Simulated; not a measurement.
# SrTiO₃: electron bands

Tausonite (SrTiO₃) (space group Pm3̄m, No. 221); a = 3.905 Å. These bands were calculated with the PBEsol functional (a plane-wave cutoff of 471 eV and 6 × 6 × 6 k-points). Dots are the computed points. Zero is the top of the valence band.

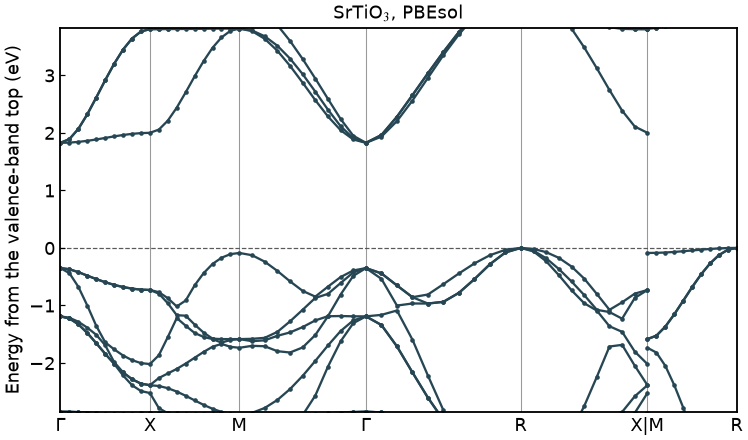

On the lines shown, the highest filled state is at R, the lowest empty one at Γ. The gap between them is 1.83 eV and indirect; the smallest vertical gap is 2.18 eV, at Γ. Gaps from PBEsol tend to fall short of measured ones, often by a third or more.

| point | highest filled (eV) | lowest empty (eV) | difference (eV) |
| --- | --- | --- | --- |
| Γ | −0.35 | 1.83 | 2.18 |
| X | −0.73 | 2.00 | 2.73 |
| M | −0.09 | 3.81 | 3.90 |
| R | 0.00 | 4.50 | 4.50 |

Some of these levels lie outside the frame of the plot.

The run (SCF, optical response and bands, PBEsol, LAPW, SrTiO3, 5 atoms, k-mesh 6×6×6, cutoff 470.9 eV, dense mesh 10×10×10) took 33 s on 4 threads of Intel Xeon Platinum 8488C (Sapphire Rapids), shared host.
